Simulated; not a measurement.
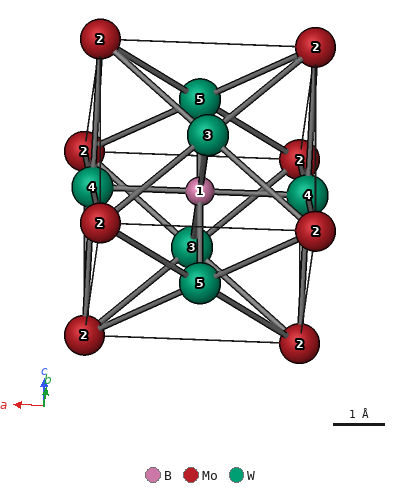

*The structure as given in the input (ball-and-stick view of the cell of the calculation, seen at an oblique angle; atoms are numbered from 1 in the order of the input). An atom can appear more than once, as a periodic image.*

Geometry relaxation of MoW₃B (part 1 of 2)

The run: geometry relaxation of MoW₃B (Pm-3m, 5 atoms in the cell). Method and program: DFT PBE, scalar-relativistic, plane waves, PAW, no spin polarisation.

The structure was made by a generator, so it may or may not be a known phase. Figures and captions count atoms from 1; the log counts them from 0 in places.

Log
```
Engine: dft, x86_64-unknown-linux-gnu
Pseudopotentials: kind: paw
Pseudopotential: B, paw, valence charge 3, recommended cutoff 420 eV (normal), B.paw
Pseudopotential: Mo, paw, valence charge 14, recommended cutoff 420 eV (normal), Mo.paw
Pseudopotential: W, paw, valence charge 14, recommended cutoff 420 eV (normal), W.paw
Functional definition: PBE
  parameter kappa = 0.804
  parameter beta = 0.06672455060314922
  exchange = pbe_x(kappa = kappa, mu = beta*pi^2/3)
  correlation = pbe_c(beta = beta)
Crystal: 5 atoms, lattice volume = 77.559 Å³
Basis set: ecut = 420 eV, 1503 PW (Γ), exchange–correlation on 60×60×60 points (8 copies of the dense FFT grid, shifted against one another)
Bands: 36, of which v1, the nominal top of the filled ones, is band 30 counted from 1 (29 counted from 0)
Symmetry: 48 space group operations
Space group: Pm-3m (ITA 221), of the structure as read, at distance tolerance 4.3e-5 Å
k-points: 10 of 64
Non-local potential: B, projectors of the file, l = 0: 2, l = 1: 2, l = 2: 1
Non-local potential: Mo, projectors of the file, l = 0: 3, l = 1: 2, l = 2: 2, l = 3: 1
Non-local potential: W, projectors of the file, l = 0: 3, l = 1: 2, l = 2: 2, l = 3: 1
PAW form: soft (Blöchl's): semilocal exchange-correlation on the pseudo side does not see the compensation charge
PAW one-centre angular grid: B, 110 points (default); XC on 64 Gauss nodes
PAW one-centre angular grid: Mo, 590 points (default); XC on 64 Gauss nodes
PAW one-centre angular grid: W, 590 points (default); XC on 64 Gauss nodes
Initial density: superposition of atomic densities (neutral atoms: chi_scale 0, normalization atom), corrected by the library's trained network
Initial wavefunctions: pseudopotential atomic-orbital guess
Functional: x = pbe(κ = 0.804, μ = 0.2195149727645171), c = pbe(β = 0.06672455060314922)
SCF iter   1: F=—  HF=-36264.645205 eV  |F-HF|=—  |Δ(HF+E_count)|=         —  Δρ=1.00e-2  dr2=5.13e-2  ethr=1.77e-3  ⟨swp⟩=4.6  Hψ=1378  notcnv=0
preconditioner: auto → Resta (q_TF=auto, 2.607 Å⁻¹)  ε∞=22.4  [insulator: Δε(μ)=0.129 eV  Ē_g=4.735 eV  σ=0.100 eV  W_gap=0.63  n_scr=26 (ndim 8)  ℏωp=21.9 eV  f_vac=0.000  D(μ)=4.28/eV (n_scr^D=32)  ε∞_Penn≈22.4]
SCF iter   2: F=—  HF=-36264.638029 eV  |F-HF|=—  |Δ(HF+E_count)|=   7.18e-3  Δρ=5.66e-3  dr2=1.74e-2  ethr=8.69e-5  ⟨swp⟩=1.0  Hψ=440  notcnv=0
SCF iter   3: F=—  HF=-36264.635012 eV  |F-HF|=—  |Δ(HF+E_count)|=   3.02e-3  Δρ=4.66e-4  dr2=1.17e-4  ethr=2.96e-5  ⟨swp⟩=2.2  Hψ=467  notcnv=0
SCF iter   4: F=—  HF=-36264.635001 eV  |F-HF|=—  |Δ(HF+E_count)|=   1.12e-5  Δρ=9.99e-5  dr2=1.02e-5  ethr=1.98e-7  ⟨swp⟩=2.5  Hψ=608  notcnv=0
SCF iter   5: F=—  HF=-36264.634943 eV  |F-HF|=—  |Δ(HF+E_count)|=   5.86e-5  Δρ=2.39e-5  dr2=3.62e-7  ethr=1.73e-8  ⟨swp⟩=2.0  Hψ=435  notcnv=0
SCF iter   6: F=-36264.634943 eV  HF=-36264.634943 eV  |F-HF|=1.24e-9  |Δ(HF+E_count)|=   2.78e-8  Δρ=4.63e-6  dr2=1.18e-8  ethr=1.69e-10  ⟨swp⟩=7.1  Hψ=1364  notcnv=0
SCF 1 converged in 6 iterations: F = -36264.634943 eV  dr2 = 1.18e-8
  greatest PAW one-centre occupation: 1.000 electrons in one spin orbital (limit 2), on the W atom at site 4 (counted from 0), in its partial waves of l = 0
relax step   1: F+E_penalty+E_count = -36264.63494251 eV  Δ(F+E_penalty+E_count) = +0.000e0 eV  max|allowed force component| = 1.498e-28 eV/Å  Δτ_max = 0.0000 Å  P = -11.218 GPa  Ω = 77.559 Å³  (6 SCF iters, dr2 threshold 1.00e-7 eV, accepted)
Crystal: 5 atoms, lattice volume = 69.925 Å³
Basis set: ecut = 420 eV, 1357 PW (Γ), exchange–correlation on 60×60×60 points (8 copies of the dense FFT grid, shifted against one another)
Initial density: handed on by an earlier stage of this run
Initial wavefunctions: those handed on with the density
iter 1 solved again at ethr=1.25e-3 eV; its pass at ethr=3.10e-3 eV (dr2=7.38e-1 eV) is discarded
SCF iter   1: F=—  HF=-36264.667181 eV  |F-HF|=—  |Δ(HF+E_count)|=         —  Δρ=1.90e-2  dr2=7.47e-1  ethr=1.25e-3  ⟨swp⟩=1.0  Hψ=1757  notcnv=0
preconditioner: auto → Kerker (q_TF=auto, 2.652 Å⁻¹)  [metal: Δε(μ)=0.071 eV  Ē_g=5.330 eV  σ=0.100 eV  W_gap=0.38  n_scr=26 (ndim 8)  ℏωp=23.1 eV  f_vac=0.000  D(μ)=4.96/eV (n_scr^D=56)]
SCF iter   2: F=—  HF=-36264.584244 eV  |F-HF|=—  |Δ(HF+E_count)|=   8.29e-2  Δρ=1.02e-2  dr2=2.31e-1  ethr=1.25e-3  ⟨swp⟩=1.7  Hψ=378  notcnv=0
preconditioner: auto → Resta (q_TF=auto, 2.652 Å⁻¹)  ε∞=20.1  [insulator: Δε(μ)=0.105 eV  Ē_g=5.284 eV  σ=0.100 eV  W_gap=0.54  n_scr=26 (ndim 8)  ℏωp=23.1 eV  f_vac=0.000  D(μ)=4.23/eV (n_scr^D=32)  ε∞_Penn≈20.1]
SCF iter   3: F=—  HF=-36264.545248 eV  |F-HF|=—  |Δ(HF+E_count)|=   3.90e-2  Δρ=1.21e-3  dr2=2.51e-3  ethr=3.92e-4  ⟨swp⟩=1.9  Hψ=489  notcnv=0
SCF iter   4: F=—  HF=-36264.544719 eV  |F-HF|=—  |Δ(HF+E_count)|=   5.29e-4  Δρ=3.04e-4  dr2=6.14e-5  ethr=4.26e-6  ⟨swp⟩=2.1  Hψ=532  notcnv=0
SCF iter   5: F=—  HF=-36264.544702 eV  |F-HF|=—  |Δ(HF+E_count)|=   1.70e-5  Δρ=8.63e-5  dr2=5.11e-6  ethr=1.04e-7  ⟨swp⟩=2.0  Hψ=471  notcnv=0
SCF iter   6: F=-36264.544700 eV  HF=-36264.544700 eV  |F-HF|=6.47e-8  |Δ(HF+E_count)|=   1.46e-6  Δρ=1.51e-5  dr2=1.51e-7  ethr=8.47e-10  ⟨swp⟩=8.1  Hψ=1502  notcnv=0
SCF 2 converged in 6 iterations: F = -36264.544700 eV  dr2 = 1.51e-7
relax step   2: F+E_penalty+E_count = -36264.54470030 eV  Δ(F+E_penalty+E_count) = +9.024e-2 eV  max|allowed force component| = 1.757e-29 eV/Å  Δτ_max = 0.0000 Å  P = +17.817 GPa  Ω = 69.925 Å³  energy of the carried Pulay correction = +4.235e-3 eV  (6 SCF iters, dr2 threshold 5.00e-7 eV, rejected (line search))
Crystal: 5 atoms, lattice volume = 74.420 Å³
Basis set: ecut = 420 eV, 1419 PW (Γ), exchange–correlation on 60×60×60 points (8 copies of the dense FFT grid, shifted against one another)
iter 1 solved again at ethr=6.00e-4 eV; its pass at ethr=3.10e-3 eV (dr2=3.54e-1 eV) is discarded
SCF iter   1: F=—  HF=-36264.815577 eV  |F-HF|=—  |Δ(HF+E_count)|=         —  Δρ=1.24e-2  dr2=3.55e-1  ethr=6.00e-4  ⟨swp⟩=1.0  Hψ=1977  notcnv=0
preconditioner: auto → Resta (q_TF=auto, 2.625 Å⁻¹)  ε∞=22.2  [insulator: Δε(μ)=0.163 eV  Ē_g=4.859 eV  σ=0.100 eV  W_gap=0.71  n_scr=26 (ndim 8)  ℏωp=22.4 eV  f_vac=0.000  D(μ)=3.80/eV (n_scr^D=32)  ε∞_Penn≈22.2]
SCF iter   2: F=—  HF=-36264.777361 eV  |F-HF|=—  |Δ(HF+E_count)|=   3.82e-2  Δρ=6.32e-3  dr2=9.81e-2  ethr=6.00e-4  ⟨swp⟩=1.4  Hψ=367  notcnv=0
SCF iter   3: F=—  HF=-36264.761813 eV  |F-HF|=—  |Δ(HF+E_count)|=   1.55e-2  Δρ=7.28e-4  dr2=1.08e-3  ethr=1.66e-4  ⟨swp⟩=2.0  Hψ=437  notcnv=0
SCF iter   4: F=—  HF=-36264.761607 eV  |F-HF|=—  |Δ(HF+E_count)|=   2.06e-4  Δρ=1.63e-4  dr2=1.84e-5  ethr=1.84e-6  ⟨swp⟩=2.1  Hψ=518  notcnv=0
SCF iter   5: F=—  HF=-36264.761578 eV  |F-HF|=—  |Δ(HF+E_count)|=   2.96e-5  Δρ=3.53e-5  dr2=1.09e-6  ethr=3.12e-8  ⟨swp⟩=2.0  Hψ=476  notcnv=0
SCF iter   6: F=—  HF=-36264.761575 eV  |F-HF|=—  |Δ(HF+E_count)|=   2.44e-6  Δρ=7.40e-6  dr2=3.87e-8  ethr=1.85e-9  ⟨swp⟩=2.0  Hψ=420  notcnv=0
SCF iter   7: F=-36264.761575 eV  HF=-36264.761575 eV  |F-HF|=4.00e-10  |Δ(HF+E_count)|=   2.47e-9  Δρ=1.54e-6  dr2=1.52e-9  ethr=5.42e-12  ⟨swp⟩=6.0  Hψ=1387  notcnv=0
SCF 3 converged in 7 iterations: F = -36264.761575 eV  dr2 = 1.52e-9
relax step   3: F+E_penalty+E_count = -36264.76157529 eV  Δ(F+E_penalty+E_count) = -1.266e-1 eV  max|allowed force component| = 1.275e-29 eV/Å  Δτ_max = 0.0000 Å  P = -1.159 GPa  Ω = 74.420 Å³  energy of the carried Pulay correction = +1.690e-3 eV  (7 SCF iters, accepted)
Crystal: 5 atoms, lattice volume = 74.074 Å³
iter 1 solved again at ethr=3.07e-6 eV; its pass at ethr=3.10e-3 eV (dr2=1.81e-3 eV) is discarded
SCF iter   1: F=—  HF=-36264.763228 eV  |F-HF|=—  |Δ(HF+E_count)|=         —  Δρ=8.79e-4  dr2=1.76e-3  ethr=3.07e-6  ⟨swp⟩=2.5  Hψ=1612  notcnv=0
preconditioner: auto → Resta (q_TF=auto, 2.627 Å⁻¹)  ε∞=21.6  [insulator: Δε(μ)=0.137 eV  Ē_g=4.945 eV  σ=0.100 eV  W_gap=0.65  n_scr=26 (ndim 8)  ℏωp=22.4 eV  f_vac=0.000  D(μ)=3.89/eV (n_scr^D=32)  ε∞_Penn≈21.6]
SCF iter   2: F=—  HF=-36264.763034 eV  |F-HF|=—  |Δ(HF+E_count)|=   1.94e-4  Δρ=4.33e-4  dr2=4.54e-4  ethr=2.99e-6  ⟨swp⟩=1.4  Hψ=367  notcnv=0
SCF iter   3: F=—  HF=-36264.762924 eV  |F-HF|=—  |Δ(HF+E_count)|=   1.11e-4  Δρ=5.96e-5  dr2=7.52e-6  ethr=7.69e-7  ⟨swp⟩=1.9  Hψ=400  notcnv=0
iter 4 did not close the SCF: its close was put off for the readings that it lacked (scf_convergence_deferred on its scf_iter line)
SCF iter   4: F=-36264.762921 eV  HF=-36264.762921 eV  |F-HF|=6.47e-8  |Δ(HF+E_count)|=   2.38e-6  Δρ=1.26e-5  dr2=1.36e-7  ethr=1.28e-8  ⟨swp⟩=2.0  Hψ=450  notcnv=0
iter 5 did not close the SCF: its close was put off for the readings that it lacked (scf_convergence_deferred on its scf_iter line)
SCF iter   5: F=-36264.762921 eV  HF=-36264.762921 eV  |F-HF|=9.90e-9  |Δ(HF+E_count)|=   2.72e-8  Δρ=4.04e-6  dr2=1.63e-8  ethr=2.31e-10  ⟨swp⟩=2.0  Hψ=482  notcnv=0
SCF iter   6: F=-36264.762921 eV  HF=-36264.762921 eV  |F-HF|=1.31e-10  |Δ(HF+E_count)|=   3.59e-9  Δρ=6.14e-7  dr2=2.85e-10  ethr=2.77e-11  ⟨swp⟩=1.3  Hψ=889  notcnv=0
SCF 4 converged in 6 iterations: F = -36264.762921 eV  dr2 = 2.85e-10
relax step   4: F+E_penalty+E_count = -36264.76292117 eV  Δ(F+E_penalty+E_count) = -1.346e-3 eV  max|allowed force component| = 7.363e-30 eV/Å  Δτ_max = 0.0000 Å  P = +0.093 GPa  Ω = 74.074 Å³  energy of the carried Pulay correction = +1.880e-3 eV  (6 SCF iters, dr2 threshold 5.00e-7 eV, accepted)
Initial wavefunctions: pseudopotential atomic-orbital guess (no wavefunctions were taken with the density)
iter 1 solved again at ethr=1.17e-8 eV; its pass at ethr=3.10e-3 eV (dr2=6.91e-6 eV) is discarded
SCF iter   1: F=—  HF=-36264.761063 eV  |F-HF|=—  |Δ(HF+E_count)|=         —  Δρ=1.31e-4  dr2=1.78e-6  ethr=1.17e-8  ⟨swp⟩=3.5  Hψ=2487  notcnv=0
preconditioner: auto → Resta (q_TF=auto, 2.627 Å⁻¹)  ε∞=21.6  [insulator: Δε(μ)=0.141 eV  Ē_g=4.940 eV  σ=0.100 eV  W_gap=0.66  n_scr=26 (ndim 8)  ℏωp=22.4 eV  f_vac=0.000  D(μ)=3.83/eV (n_scr^D=32)  ε∞_Penn≈21.6]
SCF iter   2: F=—  HF=-36264.761033 eV  |F-HF|=—  |Δ(HF+E_count)|=   3.04e-5  Δρ=6.99e-5  dr2=4.83e-7  ethr=3.02e-9  ⟨swp⟩=1.0  Hψ=360  notcnv=0
iter 3 did not close the SCF: its close was put off for the readings that it lacked (scf_convergence_deferred on its scf_iter line)
SCF iter   3: F=-36264.761033 eV  HF=-36264.761033 eV  |F-HF|=1.46e-10  |Δ(HF+E_count)|=   3.44e-7  Δρ=3.16e-6  dr2=2.55e-9  ethr=8.18e-10  ⟨swp⟩=2.7  Hψ=701  notcnv=0
iter 4 did not close the SCF: its close was put off for the readings that it lacked (scf_convergence_deferred on its scf_iter line)
SCF iter   4: F=-36264.761033 eV  HF=-36264.761033 eV  |F-HF|=7.28e-11  |Δ(HF+E_count)|=  8.51e-10  Δρ=7.28e-7  dr2=2.43e-10  ethr=4.32e-12  ⟨swp⟩=2.4  Hψ=481  notcnv=0
iter 5 did not close the SCF: its close was put off for the readings that it lacked (scf_convergence_deferred on its scf_iter line)
SCF iter   5: F=-36264.761033 eV  HF=-36264.761033 eV  |F-HF|=7.28e-12  |Δ(HF+E_count)|=  2.18e-11  Δρ=7.14e-8  dr2=3.83e-12  ethr=1.00e-12  ⟨swp⟩=1.0  Hψ=360  notcnv=0
SCF iter   6: F=-36264.761033 eV  HF=-36264.761033 eV  |F-HF|=2.18e-11  |Δ(HF+E_count)|=  7.28e-12  Δρ=2.02e-8  dr2=3.01e-13  ethr=1.00e-12  ⟨swp⟩=1.1  Hψ=761  notcnv=0
SCF 5 converged in 6 iterations: F = -36264.761033 eV  dr2 = 3.01e-13
relax step   5: F+E_penalty+E_count = -36264.76103343 eV  Δ(F+E_penalty+E_count) = +1.888e-3 eV  max|allowed force component| = 6.929e-30 eV/Å  Δτ_max = 0.0000 Å  P = +0.081 GPa  Ω = 74.074 Å³  stress off target by 8.14e-2 GPa  SCF on the basis re-selected at this cell (its energy is not comparable with the rows above)  (6 SCF iters)
```

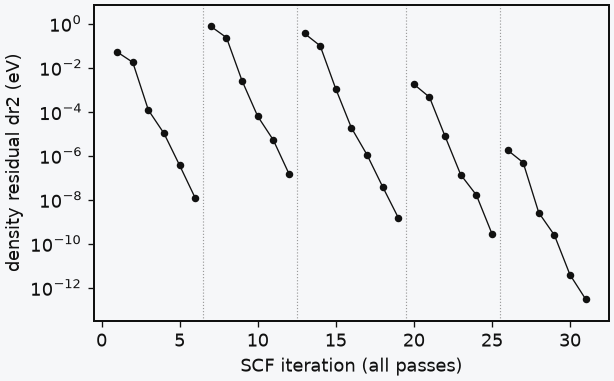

*Convergence of the self-consistent field: density residual dr2 against the SCF iteration. The dotted lines part the SCF passes of the relaxation: geometry steps, rejected trials and re-solves on a re-selected basis.*

The 5 passes take 6 to 7 iterations each, 31 in all.

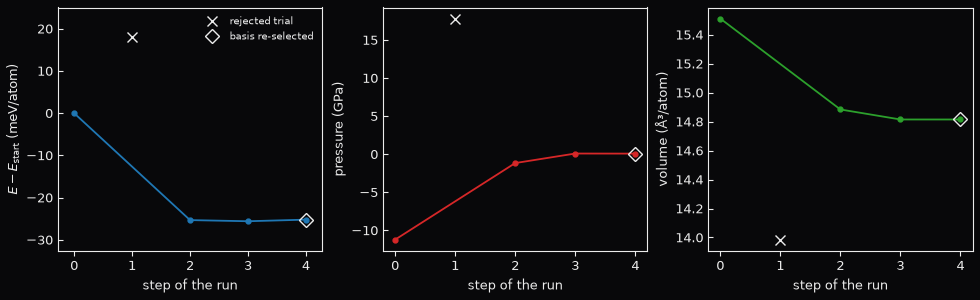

*Progress of the relaxation, step by step (the first geometry is step 0 here and step 1 in the log).*

The PBE cell relaxation behind this (5 atoms in its input) took 25 s (wall time) on one thread of Intel Xeon at 2.5 GHz (Skylake/Cascade Lake), with a peak memory of 0.38 GiB. Command: `dft run input.yaml --threads 1 --pin off --max-ram 2560MiB --backend cpu --events-out ev --progress --plain --runs-dir out`. The host was shared, so the time is rough. The program was a development build.
